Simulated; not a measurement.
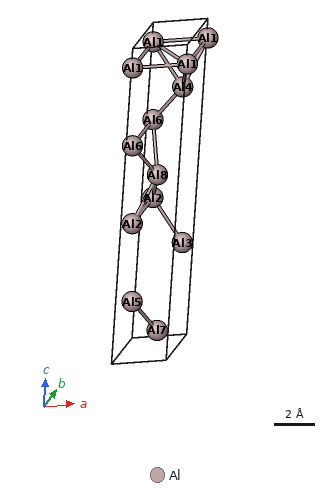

Figure 1. The structure (ball-and-stick view of the cell of the calculation, set on other vectors, seen at an oblique angle; atoms are numbered from 1 in the order of the input). An atom can appear more than once, as a periodic image. Near neighbours in the periodic cell (some may lie outside the picture): Al has 11 Al at 2.53 to 2.85 Å; Al has 12 Al at 2.77 to 2.78 Å.

## Run report: Al, single-point calculation

- system: Al (P1, 8 atoms in the cell)
- method: DFT LDA+D3(BJ), scalar-relativistic, plane waves, PAW, PAW set soft_1, no spin polarisation

The structure derives from a Materials Project entry. Figures and captions count atoms from 1; the log counts them from 0 in places.

The input:
```yaml
crystal:
  lattice:
    - [-2.7749349733, 0.0, 0.0]
    - [-1.3874674867, -2.4031641807, 0.0]
    - [-0.7708152704, -0.8010547269, 18.213157179]
  atoms:
    - { symbol: Al, position: [-0.0069444444, -0.0208333333, 0.0625] }
    - { symbol: Al, position: [-0.0625, -0.1875, 0.5625] }
    - { symbol: Al, position: [0.2569444444, 0.1041666667, 0.6875] }
    - { symbol: Al, position: [0.3125, 0.2708333333, 0.1875] }
    - { symbol: Al, position: [-0.0902777778, -0.2708333333, 0.8125] }
    - { symbol: Al, position: [-0.0347222222, -0.1041666667, 0.3125] }
    - { symbol: Al, position: [0.5625, 0.3541666667, 0.9375] }
    - { symbol: Al, position: [0.6180555556, 0.5208333333, 0.4375] }
basis:
  ecutwfc: 420
kpoints:
  mp_grid: { grid: [16, 16, 3] }
hamiltonian:
  xc: lda
  pseudopotentials: { kind: paw, paw: { folder: soft_1 } }
  dispersion: d3bj
scf:
  occupations: { method: gaussian, width: 0.15 }
output:
  forces: true
  stress: true
  eigenvalues: true
  write_density: true
  write_potential: true
  elf: true
  volumetric_format: npy
```

Machine: 2 threads of Arm Neoverse N1, 98 GiB of memory available, shared host.

Command:
```bash
dft run input.yaml --threads 2 --pin off --max-ram 4096MiB --backend cpu --events-out ev --progress --plain --runs-dir out
```

Output:
```
Warning: [file] the record states the generating functional pbe (its physics header spells it `PBE`), which answers neither for hamiltonian.xc's functional nor for the lda family's — results may be inconsistent (PPs are generated against a specific XC)
Warning: the engine holds no damping parameters fitted to this dispersion correction and functional, so the run takes those fitted to pbe (hamiltonian.dispersion, under Limitations)
Engine: dft, aarch64-unknown-linux-gnu
Pseudopotentials: kind: paw
Pseudopotential: Al, paw, valence charge 3, recommended cutoff 420 eV (normal), [file]
Functional definition: SPW92
  exchange = slater_x
  correlation = pw_c
Crystal: 8 atoms, lattice volume = 121.457 Å³
Basis set: ecut = 420 eV, 2391 PW (Γ)
Bands: 20, of which v1, the nominal top of the filled ones, is band 12 counted from 1 (11 counted from 0)
Symmetry: 1 space group operations
Space group: P1 (ITA 1), of the structure as read, at distance tolerance 5.0e-5 Å
k-points: 386 of 768 (time reversal used)
Non-local potential: Al, projectors of the file, l = 0: 2, l = 1: 2, l = 2: 1
PAW form: soft (Blöchl's): semilocal exchange-correlation on the pseudo side does not see the compensation charge
PAW frozen core: Al, regenerated for the run's functional, and the local potential with it (the file was generated under x = pbe(κ = 0.804, μ = 0.2195149727645171), c = pbe(β = 0.06672455060314922))
PAW one-centre angular grid: Al, 110 points (default); XC on 64 Gauss nodes
Initial density: superposition of atomic densities (chi_scale 0.1, normalization cell)
Initial wavefunctions: pseudopotential atomic-orbital guess
Functional: x = slater, c = lda
SCF iter   1: F=—  HF=-4106.188629 eV  |F-HF|=—  |Δ(HF+E_count)|=         —  Δρ=2.20e-2  dr2=6.04e-1  ethr=3.10e-3  ⟨swp⟩=6.3  Hψ=44646  notcnv=0  defer=6
preconditioner: auto → Kerker (q_TF=auto, 2.082 Å⁻¹)  [metal: Δε(μ)=0.001 eV  Ē_g=7.698 eV  σ=0.150 eV  W_gap=0.00  n_scr=12 (ndim 8)  ℏωp=16.5 eV  f_vac=0.000  D(μ)=3.15/eV (n_scr^D=12)]
SCF iter   2: F=—  HF=-4105.870926 eV  |F-HF|=—  |Δ(HF+E_count)|=   3.18e-1  Δρ=1.43e-2  dr2=2.55e-1  ethr=2.51e-3  ⟨swp⟩=1.0  Hψ=10808  notcnv=0  defer=7
SCF iter   3: F=—  HF=-4105.699268 eV  |F-HF|=—  |Δ(HF+E_count)|=   1.72e-1  Δρ=1.04e-3  dr2=1.40e-3  ethr=1.06e-3  ⟨swp⟩=1.0  Hψ=7008  notcnv=0  defer=7
SCF iter   4: F=—  HF=-4105.697885 eV  |F-HF|=—  |Δ(HF+E_count)|=   1.38e-3  Δρ=8.93e-5  dr2=8.67e-6  ethr=5.84e-6  ⟨swp⟩=2.5  Hψ=11466  notcnv=0  defer=7
SCF iter   5: F=—  HF=-4105.697879 eV  |F-HF|=—  |Δ(HF+E_count)|=   5.79e-6  Δρ=1.88e-5  dr2=4.06e-7  ethr=3.61e-8  ⟨swp⟩=2.1  Hψ=11700  notcnv=0  defer=11
SCF iter   6: F=-4105.697879 eV  HF=-4105.697879 eV  |F-HF|=2.55e-9  |Δ(HF+E_count)|=   7.54e-8  Δρ=1.63e-6  dr2=4.91e-9  ethr=4.17e-10  ⟨swp⟩=11.2  Hψ=49835  notcnv=0
SCF 1 converged in 6 iterations: F = -4105.697879 eV  dr2 = 4.91e-9
  greatest PAW one-centre occupation: 0.469 electrons in one spin orbital (limit 2), on the Al atom at site 0 (counted from 0), in its partial waves of l = 0
SCF converged after 6 iterations
Free energy (F): -4105.697879 eV
Harris-Foulkes:  -4105.697879 eV  (|F-HF|=2.55e-9)
Internal energy: -4105.662742 eV  (E = F + TS)
E sigma→0 (E₀):  -4105.680311 eV
Entropy (-TS):   -0.035138 eV (-4.392 meV/atom)
Fermi energy:    8.599513 eV
--- Per-component energies (eV) ---
  E_band       = 95.450532
  E_kinetic    = 190.716404
  E_local      = 89.066532  (includes V_loc(G=0)·N_el)
  E_nonlocal   = 87.350623
  E_hartree    = 0.893733
  E_xc         = -303.930769
  E_vxc        = -241.842905  (∫ρ·V_xc dr)
  E_paw        = -3562.810071  (= ΣΔE_a)
  E_vpaw       = -31.627608  (= ΣTr[D̂ρ^β])
  E_aug_tail   = -0.000034  (compensation charges beyond the density's cutoff)
  E_ewald      = -604.460104
  E_disp       = -2.934789  (pairwise vdW)
  E_core_change = 0.445733  (= ΣΔE_core)
  E_smearing   = -0.035138  (= −TS)
  E_closure    = -0.000000  (closes the sum)
  Σ components = -4105.697879   (vs F -4105.697879, Δ=0.00e0)
--- Forces (eV/Å), atoms counted from 1 ---
  atom   1  Al    -0.31006770     0.23318607     0.36674788
  atom   2  Al     0.00206241     0.00109395    -0.00930584
  atom   3  Al    -0.01035410     0.00196959    -0.00862399
  atom   4  Al     0.03845113     0.00458684     0.03031045
  atom   5  Al     0.03171844     0.01310443     0.05811967
  atom   6  Al    -0.00804185     0.00456448     0.00433312
  atom   7  Al     0.25481841    -0.25803760    -0.43988691
  atom   8  Al     0.00141394    -0.00046791    -0.00169442
  max |Σ_I F_I| component: 6.80e-7 eV/Å
--- Stress (GPa, compression-positive) ---
       -0.114466      -0.036883      -0.749224
       -0.036883       0.162518       0.811270
       -0.749224       0.811270       1.547426
  P = ⅓ Tr σ = 0.5318 GPa (5.318 kbar)
--- Band table (eV; the first three rows and the last of 386) ---
  k-point 0: bands = ["-3.0661", "-2.6268", "-2.6169", "-1.3005", "-1.2971", "0.8759", "0.8774", "3.7094", "4.0379", "7.6313", "7.6444", "12.0808", "12.1107", "17.0402", "17.1274", "19.9012", "19.9479", "19.9790", "20.0388", "20.0480"]
  k-point 1: bands = ["-3.0168", "-2.8683", "-2.2776", "-1.8362", "-0.6666", "0.0591", "1.7839", "2.7763", "5.0564", "6.3047", "9.0502", "10.5379", "13.7163", "15.3875", "18.7370", "19.9009", "19.9158", "19.9778", "20.0012", "20.0492"]
  k-point 2: bands = ["-2.9662", "-2.5414", "-2.5032", "-1.2367", "-1.1637", "0.9199", "1.0272", "3.7871", "4.1492", "7.6434", "7.8126", "12.0783", "12.2713", "16.9684", "17.1579", "18.0004", "18.1710", "18.5524", "18.7388", "18.9155"]
  k-point 385: bands = ["3.1530", "3.2391", "3.2973", "3.4899", "3.6661", "4.0088", "4.1264", "4.7156", "4.9361", "5.7925", "5.9663", "6.7074", "7.3135", "8.2567", "8.5215", "9.4588", "10.3965", "11.4619", "11.7794", "12.9559"]
```

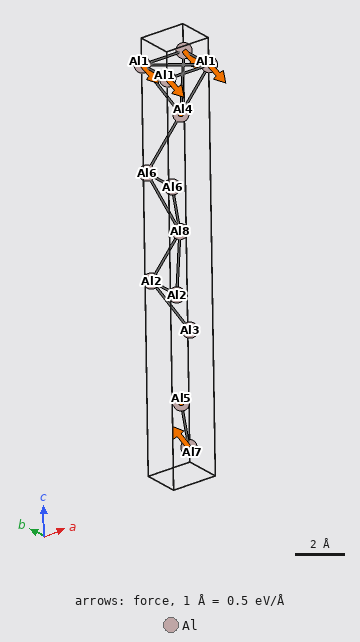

Figure 2. Forces on the atoms as orange arrows (ball-and-stick view of the cell of the calculation, set on other vectors, seen slightly off an axis; atoms are numbered from 1 in the order of the input); the smallest are left out. The largest act on Al7 (0.57 eV/Å); Al1 (0.53 eV/Å). The geometry is not a stationary point of this energy.

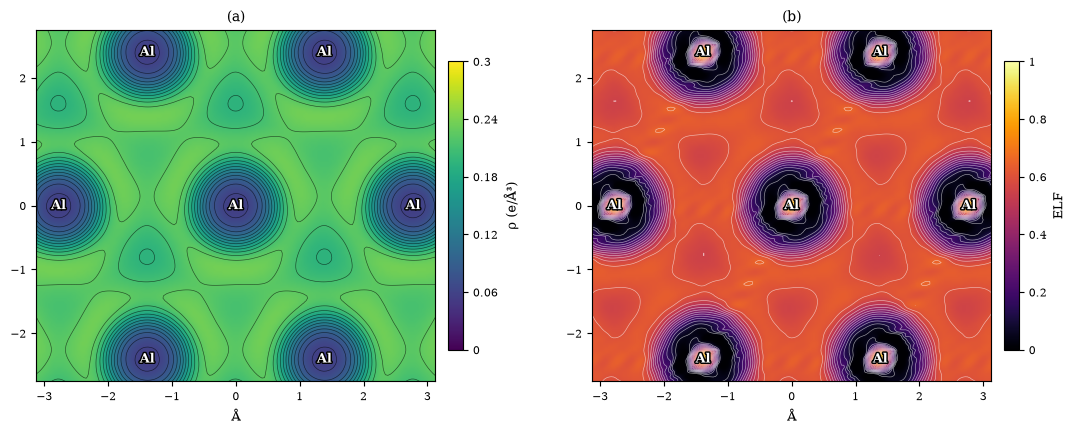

Figure 3. (a) valence charge density (pseudo); (b) ELF on the (001) plane of the conventional cell. Atoms in the plane: Al. Al–Al (2.77 Å): ρ at the midpoint is about 0.22 e/Å³; the ELF peaks at about 0.65 between the atoms. Away from the nuclei the density in this plane falls to 0.19 e/Å³ at its lowest. The fields are those of the smooth PAW valence density.

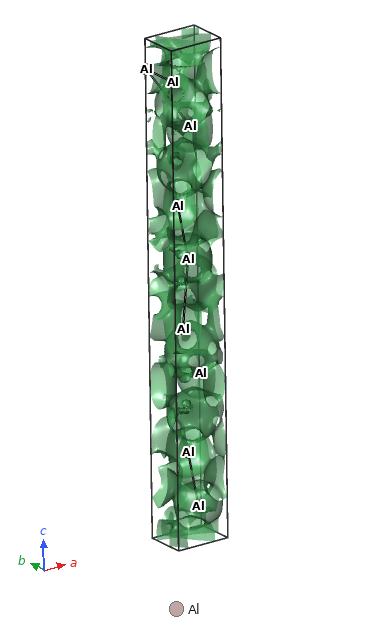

Figure 4. Isosurface of the electron localisation function at 0.55 (green), seen slightly off an axis. Only the valence region is drawn (cores and ρ < 0.01 e/Å³ removed). Sticks mark near contacts. The outline is the cell set on symmetry axes. The ELF exceeds this value in one network that runs through the whole crystal, counted in one cell of 8 atoms.  Values along the shortest contacts: Al–Al (2.77 Å): the ELF peaks at about 0.65 between the atoms.

Results in brief:

| quantity | value |
| --- | --- |
| outcome | converged |
| space group (tolerance 0.01 Å) | P1 (1) |
| electrons treated | 24 |
| free energy | −4105.6979 eV |
| Fermi energy | 8.600 eV |
| gap on the k-point mesh | none (metallic) |
| pressure | 0.53 GPa |
| largest force (length of the vector) | 0.570 eV/Å |
| wall time | 96 s (CPU time 3.1 min) |
| peak memory | 0.95 GiB |

Notes:

Notes on the run: the PAW datasets were made with another functional; the dispersion correction has no parameters fitted for this combination and takes those fitted for PBE.
